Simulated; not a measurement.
Single-point calculation, with input and output: Ti2Al6CO

The run: single-point calculation of Ti2Al6CO (slab, 10 atoms in the cell). Method and program: DFT PBE, scalar-relativistic, plane waves, PAW, PAW set soft_1, no spin polarisation.

The structure derives from a Materials Project entry. Figures and captions count atoms from 1; the log counts them from 0 in places.

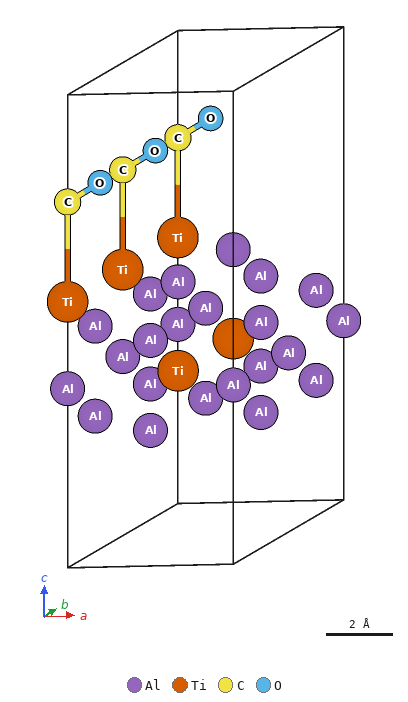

**Figure 1.** The input geometry (ball-and-stick view of the 1 × 2 repeat of the cell, with the vacuum cut short, seen slightly off an axis). An atom can appear more than once, as a periodic image.

Input file
```yaml
crystal:
  lattice:
    - [5.0969736982, 0.0, 0.0]
    - [2.1961599276, 4.5995676375, 0.0]
    - [0.0, 0.0, 22.1361793001]
  atoms:
    - { symbol: Al, position: [0.5, 0.0, 0.1806996567] }
    - { symbol: Al, position: [0.0, 0.5, 0.1806996567] }
    - { symbol: Ti, position: [0.5, 0.5, 0.2421138092] }
    - { symbol: Al, position: [0.0, 0.0, 0.2421138092] }
    - { symbol: Al, position: [0.0, 0.5, 0.3076271391] }
    - { symbol: Al, position: [0.5, 0.0, 0.3076271391] }
    - { symbol: Ti, position: [0.0, 0.0, 0.3646643612] }
    - { symbol: Al, position: [0.5, 0.5, 0.3675512016] }
    - { symbol: C, position: [0.0, 0.0, 0.5053346898] }
    - { symbol: O, position: [0.197095282, 0.0, 0.53153614] }
basis:
  ecutwfc: 420
kpoints:
  mp_grid: { grid: [6, 6, 1] }
hamiltonian:
  xc: pbe
  pseudopotentials: { kind: paw, paw: { folder: soft_1 } }
scf:
  occupations: { method: gaussian, width: 0.1 }
output:
  forces: true
  eigenvalues: true
  write_density: true
  write_potential: true
  elf: true
  volumetric_format: npy
efield:
  axis: 3
  dipole_correction: true
  ramp_width: 0.04
```

Run on 1 thread of Arm Neoverse V2, 24 GiB of memory available, shared host.

Launched with:
```bash
dft run input.yaml --threads 1 --pin off --max-ram 3072MiB --backend cpu --events-out ev --progress --plain --runs-dir out
```

What the program printed
```
Engine: dft, aarch64-unknown-linux-gnu
Pseudopotentials: kind: paw
Pseudopotential: Al, paw, valence charge 3, recommended cutoff 420 eV (normal), [file]
Pseudopotential: Ti, paw, valence charge 12, recommended cutoff 420 eV (normal), [file]
Pseudopotential: C, paw, valence charge 4, recommended cutoff 420 eV (normal), [file]
Pseudopotential: O, paw, valence charge 6, recommended cutoff 420 eV (normal), [file]
Functional definition: PBE
  parameter kappa = 0.804
  parameter beta = 0.06672455060314922
  exchange = pbe_x(kappa = kappa, mu = beta*pi^2/3)
  correlation = pbe_c(beta = beta)
Crystal: 10 atoms, lattice volume = 518.958 Å³
Basis set: ecut = 420 eV, 10183 PW (Γ), exchange–correlation on 72×72×300 points (8 copies of the dense FFT grid, shifted against one another)
Bands: 36, of which v1, the nominal top of the filled ones, is band 26 counted from 1 (25 counted from 0)
Symmetry: 1 space group operations
Space group: P1 (ITA 1), of the structure as read, at distance tolerance 8.0e-5 Å
k-points: 20 of 36 (time reversal used)
Non-local potential: Al, projectors of the file, l = 0: 2, l = 1: 2, l = 2: 1
Non-local potential: Ti, projectors of the file, l = 0: 3, l = 1: 2, l = 2: 3, l = 3: 1
Non-local potential: C, projectors of the file, l = 0: 2, l = 1: 2, l = 2: 1
Non-local potential: O, projectors of the file, l = 0: 2, l = 1: 2, l = 2: 1
PAW form: soft (Blöchl's): semilocal exchange-correlation on the pseudo side does not see the compensation charge
PAW one-centre angular grid: Al, 110 points (default); XC on 64 Gauss nodes
PAW one-centre angular grid: Ti, 590 points (default); XC on 64 Gauss nodes
PAW one-centre angular grid: C, 110 points (default); XC on 64 Gauss nodes
PAW one-centre angular grid: O, 110 points (default); XC on 64 Gauss nodes
Initial density: superposition of atomic densities (neutral atoms: chi_scale 0, normalization atom)
Initial wavefunctions: pseudopotential atomic-orbital guess
Functional: x = pbe(κ = 0.804, μ = 0.2195149727645171), c = pbe(β = 0.06672455060314922)
SCF iter   1: F=—  HF=-9042.836238 eV  |F-HF|=—  |Δ(HF+E_count)|=         —  Δρ=3.61e-2  dr2=2.42e1  ethr=3.10e-3  p=0.000 e·Å  D=5.32e-8 V/Å  ΔV_dip=-0.00 eV  dr2_dipole=2.15e-1  V_vac-E_F(+/−)=7.18/7.18 eV  ⟨swp⟩=8.2  Hψ=3863  notcnv=0
efield: sawtooth ramp at fractional position 0.8361 (placed from the atoms, in the widest stretch of the axis that holds none; the zero of the levels goes with the place), width 0.0400; the density the first Hamiltonian is built on has a dipole p = 0.000 e·Å; the dipole correction subtracts the counter field D = 5.32e-8 V/Å, which shifts the + side's vacuum level by -0.00 eV against the − side's; the planar-averaged density in the ramp window peaks in size at 6.6e-7 e/Å³
preconditioner: auto → LDOS  [metal: Δε(μ)=0.033 eV  Ē_g=5.589 eV  σ=0.100 eV  W_gap=0.19  n_scr=66 (ndim 8)  ℏωp=9.5 eV  f_vac=0.524  D(μ)=8.42/eV (n_scr^D=54)  β→1.0]
SCF iter   2: F=—  HF=-9040.566188 eV  |F-HF|=—  |Δ(HF+E_count)|=    2.27e0  Δρ=4.13e-2  dr2=9.91e0  ethr=3.10e-3  p=-0.131 e·Å  D=-4.57e-2 V/Å  ΔV_dip=1.01 eV  dr2_dipole=1.17e0  V_vac-E_F(+/−)=4.21/3.20 eV  ⟨swp⟩=4.0  Hψ=2043  notcnv=0  defer=71
SCF iter   3: F=—  HF=-9039.878621 eV  |F-HF|=—  |Δ(HF+E_count)|=   6.88e-1  Δρ=2.80e-2  dr2=4.81e0  ethr=3.10e-3  p=0.031 e·Å  D=1.10e-2 V/Å  ΔV_dip=-0.24 eV  dr2_dipole=7.70e-2  V_vac-E_F(+/−)=4.32/4.56 eV  ⟨swp⟩=3.8  Hψ=1956  notcnv=0  defer=59
SCF iter   4: F=—  HF=-9039.018950 eV  |F-HF|=—  |Δ(HF+E_count)|=   8.60e-1  Δρ=6.69e-3  dr2=5.69e-1  ethr=3.10e-3  p=0.024 e·Å  D=8.46e-3 V/Å  ΔV_dip=-0.19 eV  dr2_dipole=2.70e-2  V_vac-E_F(+/−)=4.25/4.44 eV  ⟨swp⟩=2.4  Hψ=1380  notcnv=0  defer=65
SCF iter   5: F=—  HF=-9038.960281 eV  |F-HF|=—  |Δ(HF+E_count)|=   5.87e-2  Δρ=1.63e-3  dr2=1.87e-2  ethr=1.09e-3  p=0.030 e·Å  D=1.05e-2 V/Å  ΔV_dip=-0.23 eV  dr2_dipole=1.17e-3  V_vac-E_F(+/−)=3.94/4.18 eV  ⟨swp⟩=2.8  Hψ=1193  notcnv=0  defer=58
SCF iter   6: F=—  HF=-9038.959116 eV  |F-HF|=—  |Δ(HF+E_count)|=   1.16e-3  Δρ=3.98e-4  dr2=1.23e-3  ethr=3.59e-5  p=0.036 e·Å  D=1.24e-2 V/Å  ΔV_dip=-0.28 eV  dr2_dipole=8.96e-6  V_vac-E_F(+/−)=3.88/4.16 eV  ⟨swp⟩=2.1  Hψ=960  notcnv=0  defer=56
SCF iter   7: F=—  HF=-9038.959599 eV  |F-HF|=—  |Δ(HF+E_count)|=   4.83e-4  Δρ=1.34e-4  dr2=2.38e-4  ethr=2.36e-6  p=0.038 e·Å  D=1.32e-2 V/Å  ΔV_dip=-0.29 eV  dr2_dipole=1.11e-5  V_vac-E_F(+/−)=3.89/4.18 eV  ⟨swp⟩=2.0  Hψ=975  notcnv=0  defer=56
SCF iter   8: F=—  HF=-9038.959678 eV  |F-HF|=—  |Δ(HF+E_count)|=   7.85e-5  Δρ=4.41e-5  dr2=1.98e-5  ethr=4.58e-7  p=0.038 e·Å  D=1.32e-2 V/Å  ΔV_dip=-0.29 eV  dr2_dipole=2.09e-7  V_vac-E_F(+/−)=3.89/4.18 eV  ⟨swp⟩=2.0  Hψ=993  notcnv=0  defer=56
SCF iter   9: F=—  HF=-9038.959794 eV  |F-HF|=—  |Δ(HF+E_count)|=   1.17e-4  Δρ=1.89e-5  dr2=3.60e-6  ethr=3.81e-8  p=0.038 e·Å  D=1.33e-2 V/Å  ΔV_dip=-0.29 eV  dr2_dipole=2.09e-7  V_vac-E_F(+/−)=3.88/4.18 eV  ⟨swp⟩=2.0  Hψ=1070  notcnv=0  defer=56
SCF iter  10: F=—  HF=-9038.959795 eV  |F-HF|=—  |Δ(HF+E_count)|=   6.57e-7  Δρ=5.41e-6  dr2=2.32e-7  ethr=6.92e-9  p=0.038 e·Å  D=1.33e-2 V/Å  ΔV_dip=-0.29 eV  dr2_dipole=2.86e-8  V_vac-E_F(+/−)=3.88/4.18 eV  ⟨swp⟩=2.0  Hψ=1005  notcnv=0  defer=56
SCF iter  11: F=-9038.959795 eV  HF=-9038.959795 eV  |F-HF|=4.04e-8  |Δ(HF+E_count)|=   9.61e-8  Δρ=1.89e-6  dr2=3.69e-8  ethr=1.92e-10  p=0.038 e·Å  D=1.33e-2 V/Å  ΔV_dip=-0.29 eV  dr2_dipole=4.65e-9  V_vac-E_F(+/−)=3.88/4.18 eV  ⟨swp⟩=24.1  Hψ=6587  notcnv=0
SCF 1 converged in 11 iterations: F = -9038.959795 eV  dr2 = 3.69e-8
  greatest PAW one-centre occupation: 0.999 electrons in one spin orbital (limit 2), on the Ti atom at site 2 (counted from 0), in its partial waves of l = 0
```

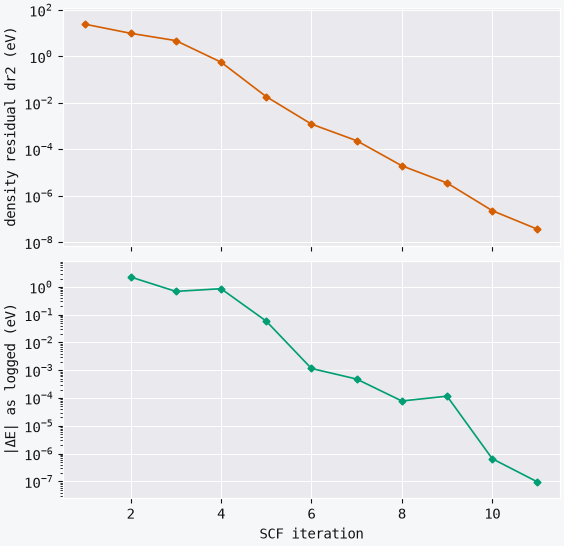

**Figure 2.** Convergence of the self-consistent field: density residual dr2 and size of the energy change against the SCF iteration. The residual falls at every step.

```
WARN: The output density's exchange-correlation potential varies sharply where the density is thin. Do not read a vacuum level from v_tot or v_xc, or from such a field of the output density. On a cell that repeats whose density bears no net charge and no dipole along the vacuum's axis use v_es (v_loc + v_h of the components); under efield.dipole_correction with no amplitude use v_es + v_field, which holds any external_charges[].barrier, or the levels of the report's work_function block, which leave it out; under a non-zero efield.amplitude the vacuum is tilted and has no level; on a cell that repeats and bears such a dipole with no correction it is tilted too, and efield.dipole_correction with no amplitude gives each side of its ramp a level where efield: is served; in a cell that repeats whose density bears a net charge (total_charge, or a fill off its count) it is curved and has none; of a slab under crystal.periodic whose density bears no net charge use v_es, which has a level on each side, short of where the two are joined; of another it falls or rises all the way out and has none; of a slab beside external_charges read slab_vacuum_level instead, which it has where they leave it neutral. The grid or the basis barely resolves most such structure, and the values can differ between equally converged runs; as a rule a tighter scf.convergence.dr2_threshold does not remove it. Where the density itself ripples (under the LDA too) a higher basis.ecutwfc lessens it. The files hold the spikes' plane waves up to the density's cutoff. Files: v_tot_of_output_density and the like, and their columns of v_z.tsv (output.write_potential); v_xc_of_output_density and the like, and their columns of v_comp_z.tsv (output.write_potential_components). Measured: with its Gaussian average of σ = 0.25 Å subtracted twice, the exchange-correlation potential is over 0.1 eV at 950 of the grid points where the equally averaged density (valence and model cores) is under 1e-3 e/Å³, and 1.08 eV at the most among them, at an averaged density of 7.9e-4 e/Å³. The input density's (outcome.potential() and, of a run that writes arrays, v_tot and v_xc) is over 0.1 eV, so measured, at 993 points of its own thin density, 1.08 eV at the most. See output.write_potential in the manual, Limitations
SCF converged after 11 iterations
Free energy (F): -9038.959795 eV
Harris-Foulkes:  -9038.959795 eV  (|F-HF|=4.04e-8)
Internal energy: -9038.917111 eV  (E = F + TS)
E sigma→0 (E₀):  -9038.938453 eV
Entropy (-TS):   -0.042685 eV (-4.268 meV/atom)
Fermi energy:    -0.244788 eV
Dipole field:    D = 0.013345 V/Å  (p = 0.038273 e·Å, saw-weighted, corrected)
Work function:   Φ+ = 3.8838 eV   Φ− = 4.1792 eV
Levels:          The Fermi level and band energies are counted from a zero that moves with the ramp; work functions are not
--- Per-component energies (eV) ---
  E_band       = -825.016155
  E_kinetic    = 927.948763
  E_local      = -18507.470921  (includes V_loc(G=0)·N_el)
  E_nonlocal   = 262.966031
  E_hartree    = 8753.703501
  E_xc         = -564.457509
  E_vxc        = -597.934819  (∫ρ·V_xc dr)
  E_paw        = -5162.921806  (= ΣΔE_a)
  E_vpaw       = -418.293517  (= ΣTr[D̂ρ^β])
  E_aug_tail   = 0.000603  (compensation charges beyond the density's cutoff)
  E_efield     = 0.000255  (sawtooth field / dipole correction)
  E_vefield    = 0.374879  (∫n·V_field dr)
  E_ewald      = 5251.313972
  E_smearing   = -0.042685  (= −TS)
  E_closure    = -0.000000  (closes the sum)
  Σ components = -9038.959795   (vs F -9038.959795, Δ=0.00e0)
--- Forces (eV/Å), atoms counted from 1 ---
  atom   1  Al     0.00096857     0.00138295     0.59654405
  atom   2  Al    -0.00341457     0.00033639     0.59569614
  atom   3  Ti     0.01013046     0.00108519    -0.56703018
  atom   4  Al    -0.00389319    -0.00095484    -0.63826329
  atom   5  Al    -0.00832987     0.00664066    -0.00060816
  atom   6  Al     0.00102002    -0.01041627    -0.01337329
  atom   7  Ti    -0.09563629    -0.02886690     0.35436388
  atom   8  Al    -0.01166097     0.05164948    -0.02115922
  atom   9  C      2.16037783    -0.09989612     0.59196949
  atom  10  O     -2.04959986     0.07904170    -0.89807561
  max |Σ_I F_I| component: 6.38e-5 eV/Å
--- Band table (eV; the first three rows and the last of 20) ---
  k-point 0: bands = ["-57.2463", "-56.8946", "-33.6684", "-33.5410", "-33.3741", "-33.2579", "-33.1585", "-33.1072", "-25.2432", "-10.4933", "-9.1430", "-7.9838", "-7.9077", "-6.8981", "-5.8513", "-4.1174", "-3.5393", "-3.1915", "-2.3767", "-2.2766", "-2.1867", "-1.3885", "-1.3520", "-1.3239", "-0.9980", "-0.6764", "-0.4142", "-0.1154", "0.3379", "0.9635", "1.3430", "1.4139", "1.5336", "1.6551", "1.8635", "2.0210"]
  k-point 1: bands = ["-57.2463", "-56.8946", "-33.6684", "-33.5411", "-33.3744", "-33.2578", "-33.1587", "-33.1075", "-25.2431", "-10.4940", "-8.9486", "-7.9817", "-7.9200", "-6.7269", "-5.8326", "-4.8156", "-4.0175", "-3.1233", "-2.7191", "-2.4814", "-1.8581", "-1.5254", "-1.1070", "-0.9821", "-0.7342", "-0.6850", "-0.4765", "-0.0401", "0.2072", "1.0485", "1.1259", "1.4045", "1.4518", "1.6273", "1.8227", "1.9539"]
  k-point 2: bands = ["-57.2463", "-56.8946", "-33.6684", "-33.5413", "-33.3750", "-33.2576", "-33.1590", "-33.1080", "-25.2428", "-10.4954", "-8.3785", "-7.9770", "-7.9437", "-6.4043", "-6.0262", "-5.7661", "-4.3454", "-3.6496", "-3.1546", "-2.8197", "-1.7975", "-1.3543", "-0.9623", "-0.8153", "-0.7533", "-0.4409", "-0.1937", "0.2345", "0.3114", "0.9075", "1.1123", "1.2899", "1.4029", "1.5302", "1.8546", "2.1445"]
  k-point 19: bands = ["-57.2463", "-56.8946", "-33.6683", "-33.5419", "-33.3744", "-33.2577", "-33.1597", "-33.1077", "-25.2421", "-10.5273", "-7.9951", "-7.9297", "-7.6265", "-6.7471", "-5.7540", "-5.5644", "-5.3394", "-4.2630", "-3.1679", "-2.3225", "-2.2885", "-2.0517", "-1.0270", "-0.6124", "-0.1708", "-0.1679", "-0.0026", "0.2647", "0.3146", "0.5469", "0.6394", "1.0369", "1.3049", "1.4056", "1.8762", "2.1281"]
```

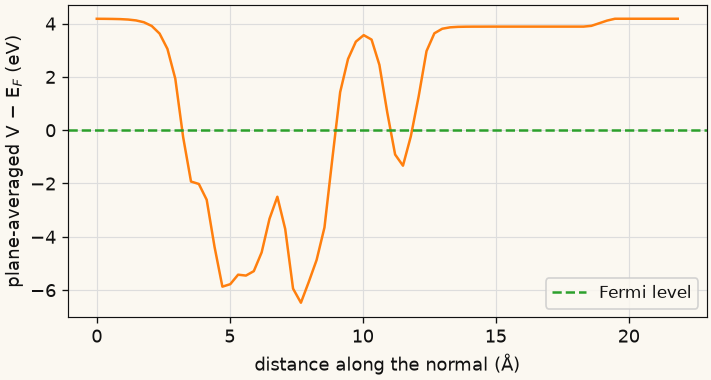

**Figure 3.** Plane average of the electrostatic potential energy of an electron across the cell, from the Fermi level. The vacuum level lies 3.88 eV above the Fermi level on the upper side and 4.18 eV on the lower.

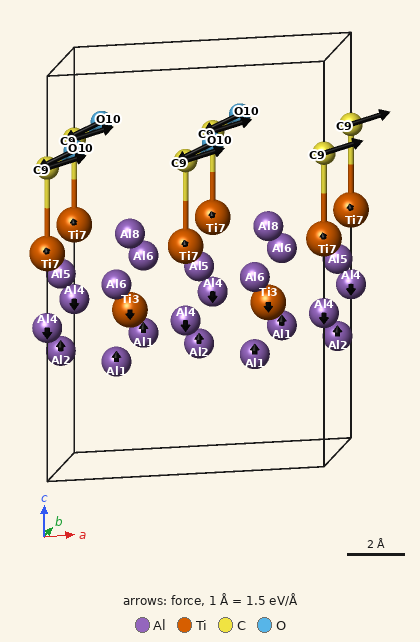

**Figure 4.** Forces on the atoms as black arrows (ball-and-stick view of the 2 × 1 repeat of the cell, with the vacuum cut short, seen slightly off an axis; bonded neighbours outside the cell are drawn too; atoms are numbered from 1 in the order of the input); the smallest are left out. The largest act on C9 (2.24 eV/Å); O10 (2.24 eV/Å). The geometry is not a stationary point of this energy.

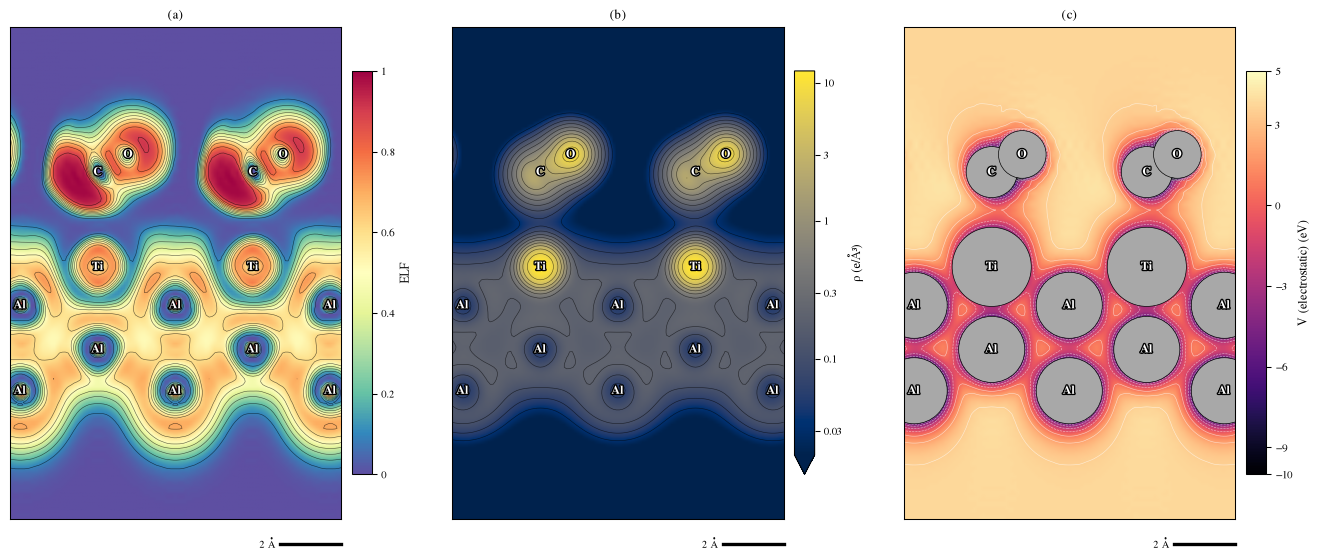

**Figure 5.** (a) ELF; (b) valence pseudo-density; (c) electrostatic potential energy of an electron on the (010) plane of the calculation cell, a cut from vacuum to vacuum. Grey discs, where drawn, cover atomic cores. The section cuts through Al, Ti, C and O sites. C–O (1.16 Å): the density is about 3.9 e/Å³ at the midpoint; the ELF peaks at about 0.85 between the atoms (inside overlapping PAW spheres, so only a guide) (a double or triple bond). Ti–Al (2.71 Å): ρ at the midpoint is about 0.24 e/Å³; the ELF is about 0.45 at the midpoint (no shared electron pair). Al–Al (2.81 Å): the density is about 0.21 e/Å³ at the midpoint; the ELF peaks at about 0.65 between the atoms. Ti–Al (2.84 Å): ρ at the midpoint is about 0.22 e/Å³; the ELF is about 0.45 at the midpoint (no shared electron pair). The density dies away to nearly zero in the vacuum. The strong features right at Ti lie inside the PAW spheres (semicore, d or f shells) and say nothing about bonding. Core electrons are frozen (PAW), so the fields are smoothed inside the atomic spheres.

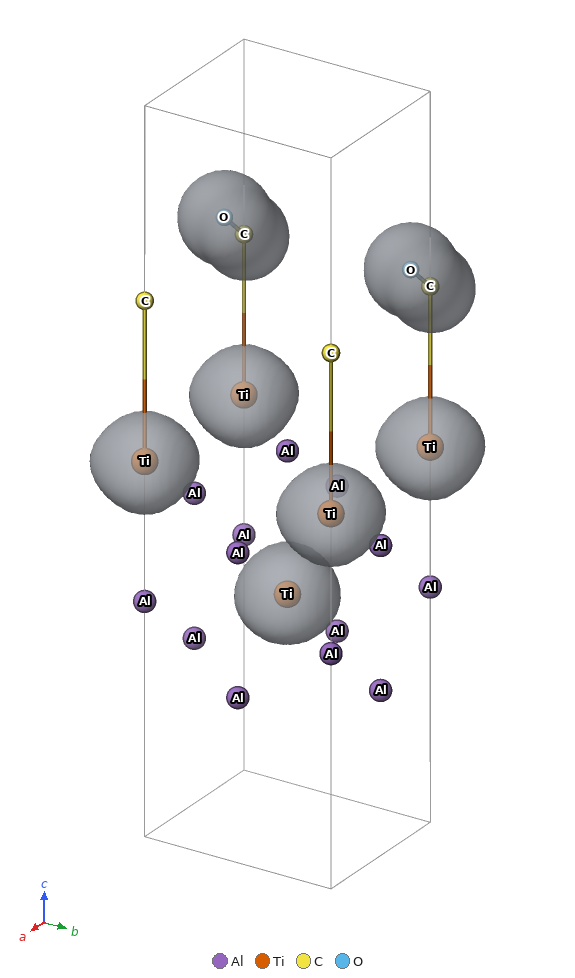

**Figure 6.** Isosurface of the valence pseudo-density at 0.4 e/Å³ (grey), seen slightly off an axis. Sticks mark near contacts. At this value the density breaks into separate islands; it holds about 50 % of the electrons treated as valence (semicore included). It is pinched off along the Ti–Al (2.71 Å), Al–Al (2.72 Å) and Ti–C (3.11 Å) contacts. On the grid the lowest density along these lines, outside the cores, is 3.6 e/Å³ (C–O, 1.16 Å), 0.24 e/Å³ (Ti–Al, 2.71 Å), 0.25 e/Å³ (Al–Al, 2.72 Å) and 0.06 e/Å³ (Ti–C, 3.11 Å).

Key numbers

| quantity | value |
| --- | --- |
| outcome | converged |
| electrons treated | 52 |
| free energy | −9038.9598 eV |
| work function, top face | 3.88 eV |
| work function, bottom face | 4.18 eV |
| Fermi energy | −0.245 eV |
| gap on the k-point mesh | none (metallic) |
| work function (upper face) | 3.88 eV |
| largest force (length of the vector) | 2.242 eV/Å |
| wall time | 43 s |
| peak memory | 0.7 GiB |

Warnings of the run: the exchange-correlation potential is rough where the density is thin.
